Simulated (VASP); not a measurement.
## SbC2: energy above the fitted minimum against volume, fitted and tested on a withheld row

System: SbC2, 1 Sb and 2 C in the cell, space group I4/mmm. It takes the structure of a Materials Project entry for LuC2 (space group 139 there), with some of its atoms replaced by other elements, volume scaled by an estimate. From the study “SbC2 with r2SCAN: from relaxation to properties”.

Method: Birch-Murnaghan fit, r2SCAN; plane waves and PAW; invented cell (VASP 6.6.1). The other levels ran on the cell relaxed with r2SCAN, and without spin-orbit coupling unless named. Spin-orbit coupling is left out, and with elements this heavy it would split and shift bands near the Fermi level. With an odd electron count and no spin the cell is a metal by construction. All values are for a static lattice at zero temperature.

The table, with one value held back:

```
volume (Å³/atom)  energy above the fitted minimum (eV/atom)
          16.603                                          ?
          16.956                                    0.00958
           17.31                                    0.00242
          17.663                                    0.00001
          18.016                                    0.00192
          18.369                                    0.00781
          18.723                                    0.01731
```

Choose a law, fit it, and give the withheld energy above the fitted minimum (volume = 16.603 Å³/atom).

**Law.** Energy against volume follows the Birch–Murnaghan form, which is a polynomial in the Eulerian strain: third order, a cubic in t = (V/17.663)^(−2/3) − 1. In symbols, E = c0 + c1 t + c2 t² + c3 t³, with energy above the fitted minimum in eV/atom.

**Fit.** Least squares on 6 rows gives c0 = 1.0362e-5, c1 = 0.0133463, c2 = 12.1542 and c3 = -2.89516.

```
volume (Å³/atom)          t  computed       fit  computed − fit
          16.956   0.027608   0.00958  0.009582       -0.000002
           17.31   0.013549   0.00242  0.002415        0.000005
          17.663          0   0.00001  0.000010        0.000000
          18.016  -0.013105   0.00192  0.001930       -0.000010
          18.369   -0.02579   0.00781  0.007800        0.000010
          18.723  -0.038109   0.01731  0.017313       -0.000003
```

The slope vanishes at t = -5.49e-4, so the minimum lies at V = 17.663 × (1 + t)^(−3/2) = 17.68 Å³/atom. There B = V d²E/dV² = (4/9)(1 + t)² (d²E/dt²) / V = 97.8 GPa.

**Prediction.** At volume = 16.603 Å³/atom, t = 0.042122, so the law predicts 0.021921 eV/atom. The computed value is 0.02196 eV/atom, 0.000039 above the prediction. The row lies beyond the fitted rows, so this is an extrapolation. The miss is 6.3 times the rms residual of the fit, 0.000006.

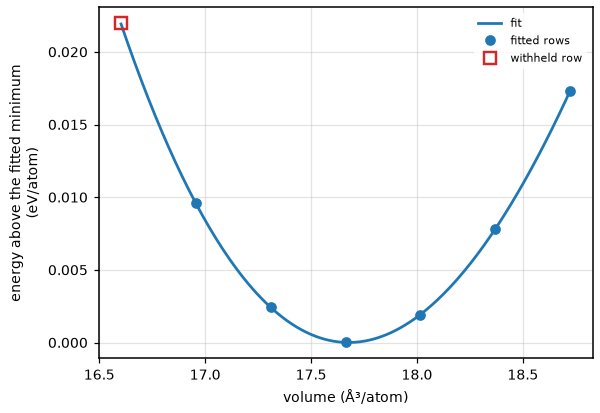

The rows, the fitted law and the withheld row.

Wall times in the study that this comes from, which may hold more runs than are used here (VASP, r2SCAN, SbC2, 3 atoms, cutoff 520 eV), all on 1 MPI rank of Intel Xeon 6975P-C (Granite Rapids), shared host:

| run | k-mesh | runs | wall time |
| --- | --- | --- | --- |
| cell relaxation | 6×6×6 | 1 | 2.5 min |
| cell relaxation | 8×8×8 | 1 | 70 s |
| SCF | 8×8×8 | 6 | 37 to 38 s each |
| SCF and bands | 8×8×8 | 1 | 2.1 min |
| SCF and DOS | 11×11×11 | 1 | 1.9 min |
| finite displacements | 13×13×13 | 1 | 19 min |

[Lines on the potential files, build, host, timing and source positions are cut from VASP's logs without a mark.]

[Logs are printed without paths, hosts, clocks, repeated set-up lines and the standing remarks that a program may print on its own settings, such as how far it seeks lower states.]

[Hosts, paths, dates, database ids (printed as entryN), source tags and the programs' standing remarks are cut or masked in the printed files.]

[A measured line is paired with the nearest computed mode of its activity, which favours agreement.]

[In band tables of VASP the shares of atoms and orbitals are scaled to a sum of 1 inside the atoms' spheres.]
